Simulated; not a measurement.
# Band structure of BN by LDA, PBEsol and PBE

BN, hexagonal, space group P6₃/mmc (No. 194), a = 2.498 Å and c = 6.636 Å. The same cell and path were run with LDA, PBEsol and PBE. Each set has its zero at its own valence-band top.

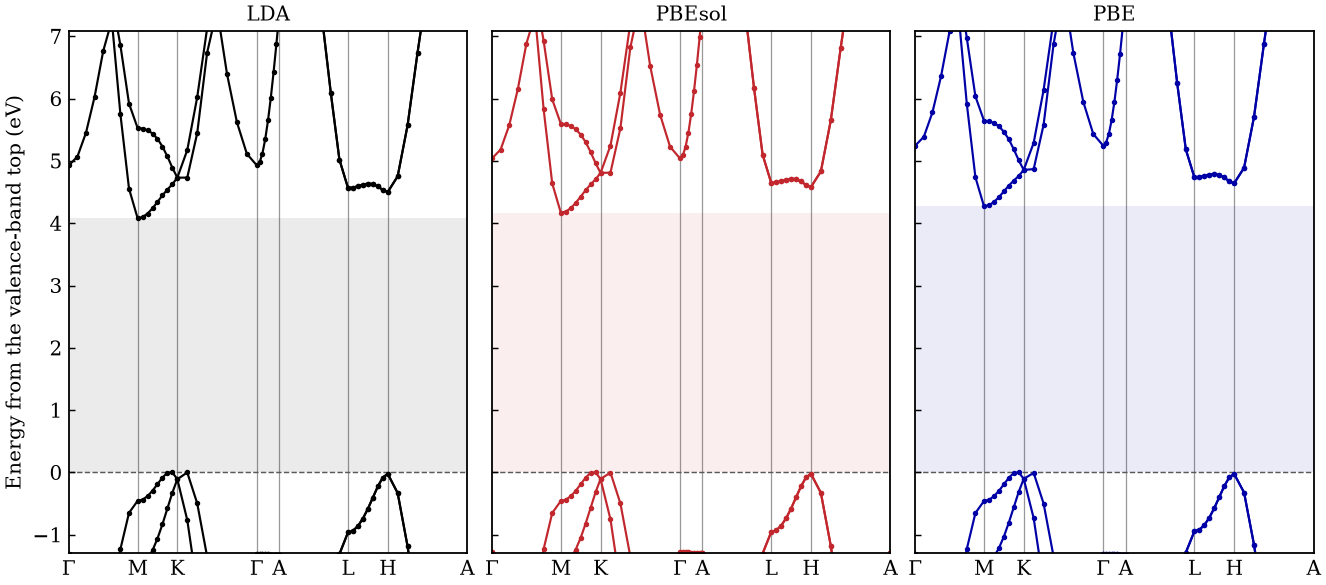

| functional | gap on the path (eV) | smallest vertical gap (eV) | valence top | conduction bottom |
| --- | --- | --- | --- | --- |
| LDA | 4.08 | 4.52 | between K and M (about 13 % of the way from K) | M |
| PBEsol | 4.17 | 4.60 | between K and M (about 13 % of the way from K) | M |
| PBE | 4.27 | 4.66 | between K and M (about 13 % of the way from K) | M |

PBE gives the widest gap on this path, 4.27 eV, and LDA the narrowest, 4.08 eV: 0.19 eV apart. Both band edges stay at the same points.

Unless a measurement is named, the values are calculated.

Measured cost of the runs behind these results (BN, 4 atoms, k-mesh 12×12×4, cutoff 420 eV), all on 4 threads of Intel Xeon Platinum 8259CL at 2.50GHz (Skylake/Cascade Lake), shared host:

| run | level | dense mesh | wall time |
| --- | --- | --- | --- |
| SCF | PBEsol | – | 0.84 s |
| SCF, dense-mesh levels and bands, from a saved state | PBEsol | 30×30×10 | 3.5 s |
| SCF | LDA | – | 0.85 s |
| SCF, dense-mesh levels and bands, from a saved state | LDA | 24×24×8 | 2.5 s |
| SCF | PBE | – | 0.7 s |
| SCF, dense-mesh levels and bands, from a saved state | PBE | 24×24×8 | 2.2 s |
